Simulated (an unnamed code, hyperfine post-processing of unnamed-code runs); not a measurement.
# 7Li NMR of paramagnetic Li2FeSiO4, part 2 of 2

How far does Fe shift the 7Li, 29Si and 17O resonances of Li2FeSiO4 at 340 K?

DFT, PBEsol+U, plane-wave PAW, default files, collinear spin, scalar-relativistic.

So far: Set-up; All moments parallel.

### 3. Spin flips

Above the ordering point the moments are not free: their couplings set the Weiss constant, which scales every shift. Reversing one ion measures these couplings, and shows at once how much of each shift that ion sends.

input.yaml reads:

```yaml
crystal:
  lattice:
    - [6.27758, 0.0, 0.0]
    - [0.0, 5.35136, 0.0]
    - [0.0, 0.0, 4.97208]
  atoms:
    - { symbol: Fe, position: [0.0, 0.1724369512, 0.4996921464], spin: -3.3 }
    - { symbol: Fe, position: [0.5, 0.8275630488, 0.9996921464], spin: 3.3 }
    - { symbol: Si, position: [0.5, 0.168195373, 0.5119034833] }
    - { symbol: Si, position: [0.0, 0.831804627, 0.0119034833] }
    - { symbol: O, position: [0.0, 0.8223916934, 0.3425791269] }
    - { symbol: O, position: [0.5, 0.1776083066, 0.8425791269] }
    - { symbol: O, position: [0.5, 0.8737009793, 0.4127781859] }
    - { symbol: O, position: [0.0, 0.1262990207, 0.9127781859] }
    - { symbol: O, position: [0.7149075214, 0.3139323899, 0.4021475173] }
    - { symbol: O, position: [0.7850924786, 0.6860676101, 0.9021475173] }
    - { symbol: O, position: [0.2850924786, 0.3139323899, 0.4021475173] }
    - { symbol: O, position: [0.2149075214, 0.6860676101, 0.9021475173] }
    - { symbol: Li, position: [0.7502365825, 0.6678454422, 0.5047410115] }
    - { symbol: Li, position: [0.7497634175, 0.3321545578, 0.0047410115] }
    - { symbol: Li, position: [0.2497634175, 0.6678454422, 0.5047410115] }
    - { symbol: Li, position: [0.2502365825, 0.3321545578, 0.0047410115] }
magnetization:
  spin_polarized: true
kpoints:
  mp_grid: { grid: [4, 4, 5] }
scf:
  lower_state_search: "off"
  occupations: { method: fermi_dirac, width: 0.02 }
hamiltonian:
  xc: pbesol
  hubbard: [{ species: Fe, l: d, u_eff: 4 }]
output:
  efg:
    contact_densities: true
    quadrupole_moments_barn: { O: -0.02558, Li: -0.0401 }
  forces: false
```

Started as:

```console
$ dft run input.yaml --threads 4 --pin off --max-ram 8192MiB --backend cpu --events-out ev --progress --plain --runs-dir out
```

The log of the run:

```text
[a pick of lines, long numbers rounded; other set-up, energy and force rows are left out]
[...]
atom   1  Fe V_zz =   -15.047611   η = 0.8295   by run symmetry: allowed
[...]
atom   2  Fe V_zz =   -15.047812   η = 0.8295   by run symmetry: allowed
[...]
atom   3  Si V_zz =    +0.305952   η = 0.5111   by run symmetry: allowed
[...]
atom   4  Si V_zz =    +0.305837   η = 0.5121   by run symmetry: allowed
[...]
atom   5  O  V_zz =    +4.147240   η = 0.7879   by run symmetry: allowed   C_q = -2.5652 MHz
[...]
atom   6  O  V_zz =    +4.147224   η = 0.7879   by run symmetry: allowed   C_q = -2.5651 MHz
[...]
atom   7  O  V_zz =    +4.539184   η = 0.7652   by run symmetry: allowed   C_q = -2.8076 MHz
[...]
atom   8  O  V_zz =    +4.539242   η = 0.7652   by run symmetry: allowed   C_q = -2.8076 MHz
[...]
atom   9  O  V_zz =    +5.038185   η = 0.5486   by run symmetry: allowed   C_q = -3.1162 MHz
[...]
atom  10  O  V_zz =    +5.038146   η = 0.5486   by run symmetry: allowed   C_q = -3.1162 MHz
[...]
atom  11  O  V_zz =    +5.038185   η = 0.5486   by run symmetry: allowed   C_q = -3.1162 MHz
[...]
atom  12  O  V_zz =    +5.038146   η = 0.5486   by run symmetry: allowed   C_q = -3.1162 MHz
[...]
atom  13  Li V_zz =    -0.036792   η = 0.8357   by run symmetry: allowed   C_q = +0.0357 MHz
[...]
atom  14  Li V_zz =    -0.036785   η = 0.8363   by run symmetry: allowed   C_q = +0.0357 MHz
[...]
atom  15  Li V_zz =    -0.036792   η = 0.8357   by run symmetry: allowed   C_q = +0.0357 MHz
[...]
atom  16  Li V_zz =    -0.036785   η = 0.8363   by run symmetry: allowed   C_q = +0.0357 MHz
[...]
Occupation matrices written to <dir>
```

It took 34 s on 4 threads of Arm Neoverse V2, shared host; peak memory 1 GiB.

The parallel state has -15451.5217 eV at zero smearing. Each flip reverses one ion with all its periodic images. It gives an energy and, by half the change of the contact field, the share of that set of ions in each shift at 340 K (ppm; atoms of one site can get unlike shares):

| atom reversed | energy (eV) | change (meV) | Li | Si | O(1) | O(2) | O(3) |
| --- | --- | --- | --- | --- | --- | --- | --- |
| Fe1 | -15451.5236 | -1.9 | -6.0 / 42 | -29 / 3310 | 269 / 10100 | 233 / 11300 | 421 / 7330 |

In mean-field theory Θ = ΔE (S + 1) / (6 S k_B): Θ = -6 K. Couplings between an ion and its own images are missing, and in this cell images lie no farther than 1.2 times the shortest distance between magnetic ions, so couplings that may matter are lost and this Θ is not relied on. Θ = 0 is used for the shifts.

### 4. Other levels of theory

Spin transfer to the ligands hangs on how far the functional delocalises the open shell, so other levels show how much the fields depend on it.

Contact fields (T) with all moments parallel; times on 4 threads of Arm Neoverse V2, shared host.

| level | moment (μB) | time | Li | Si | O(1) | O(2) | O(3) |
| --- | --- | --- | --- | --- | --- | --- | --- |
| PBEsol +U Fe 4 eV | 8.00 | 32 s | 0.00905 | 0.829 | 2.63 | 2.92 | 1.96 |
| PBEsol | 8.00 | 22 s | 0.0243 | 0.538 | 3.09 | 3.74 | 2.52 |
| PBEsol +U Fe 5.3 eV | 8.00 | 29 s | 0.00609 | 0.829 | 2.42 | 2.68 | 1.75 |

### 5. Scaling to the paramagnet

The shift is δ = B · g μB (S + 1) / (3 k_B (T − Θ)) with g = 2; at 340 K and Θ = 0 K one tesla gives 3951 ppm. The anisotropy is a sum over point dipoles on the Fe ions, scaled alike; on atoms bound to Fe, spin in their own p shell adds an anisotropy that this leaves out.

| site | nucleus | δ_iso (ppm) | reduced anisotropy (ppm) | asymmetry |
| --- | --- | --- | --- | --- |
| Li | 7Li | 36 | 517 | 0.92 |
| Si | 29Si | 3280 | -599 | 0.83 |
| O(1) | 17O | 10400 | 3070 | 0.13 |
| O(2) | 17O | 11500 | 3670 | 0.20 |
| O(3) | 17O | 7750 | 3310 | 0.11 |

The reduced anisotropy is δ_zz − δ_iso, with zz the principal value farthest from δ_iso. The Weiss constant adds its own doubt: exchange couplings from semilocal functionals with a U can miss even their sign, and a Θ lower by 100 K would lower every shift by 23 %.

7Li MAS at 2.35 T (38.9 MHz), 20 kHz, 340 K; contact and dipolar shift alone, no orbital or quadrupolar part; lines under 1.5 % of the strongest are left out. Lines of the NMR spectrum (strongest = 100):

| position (ppm) | label | intensity |
| --- | --- | --- |
| -478.5 | Li -1 | 9.4 |
| 35.8 | Li centre | 100 |
| 550.1 | Li +1 | 9.0 |
| 1064.4 | Li +2 | 1.5 |

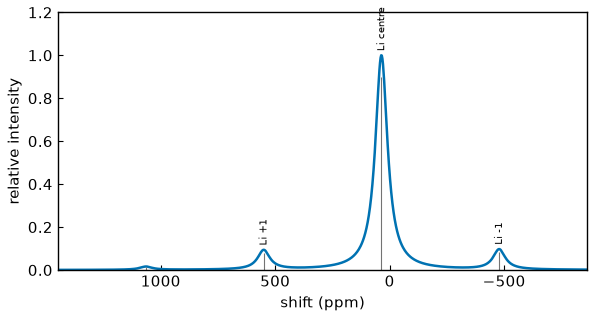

The NMR spectrum, broadened with Lorentzians of width 64 ppm; bars mark the lines.

### 6. Results

```yaml
spin_of_fe: 2.00
weiss_constant_mean_field_rough_not_used: -6 K
7li_contact_shift_at_340_k_theta_0_k: 36 ppm
29si_contact_shift_at_340_k_theta_0_k: 3280 ppm
17o_contact_shift_at_340_k_theta_0_k: 10400, 11500, 7750 ppm
```

What this shows: At 340 K the Fe moments shift 7Li on Li by 36 ppm, 29Si on Si by 3280 ppm, 17O on O(1) by 10400 ppm, 17O on O(2) by 11500 ppm and 17O on O(3) by 7750 ppm, scaled with a pure Curie law. No measured Weiss constant is at hand, and the one from single flips is too rough to scale with, so the shifts are given for a pure Curie law; each 30 K of Θ would move them by about 9 %. Over the levels shown that keep the moment, the field at Li runs from 0.00609 T (PBEsol +U Fe 5.3 eV) to 0.0243 T (PBEsol). 2 further runs of this session (trial settings, or flips that did not finish) are not shown. All this holds only well above the ordering temperature and the strongest exchange, neither of which is computed. The orbital (chemical) shift and the pseudocontact shift from g anisotropy are not included. The moment is taken as spin only; Fe in this state can carry an orbital part, which raises the real effective moment. For anions bound to the magnetic ion the point-dipole anisotropy lacks the spin in their own p orbitals, and their lines are broad and relax fast. On O(3) total and valence fields differ by over a quarter of the total (by up to 0.27 times the total); that core part hangs on the functional and on the program's treatment of the cores, and where it exceeds the total neither size nor sign of the shift is settled. The dipole sum is for a spherical crystallite; bulk susceptibility, which broadens real lines, and quadrupolar couplings are left out.

[Logs are printed without paths, hosts, clocks, repeated set-up lines and the standing remarks that a program may print on its own settings, such as how far it seeks lower states.]

[Hosts, paths, dates, database ids (printed as entryN), source tags and the programs' standing remarks are cut or masked in the printed files.]
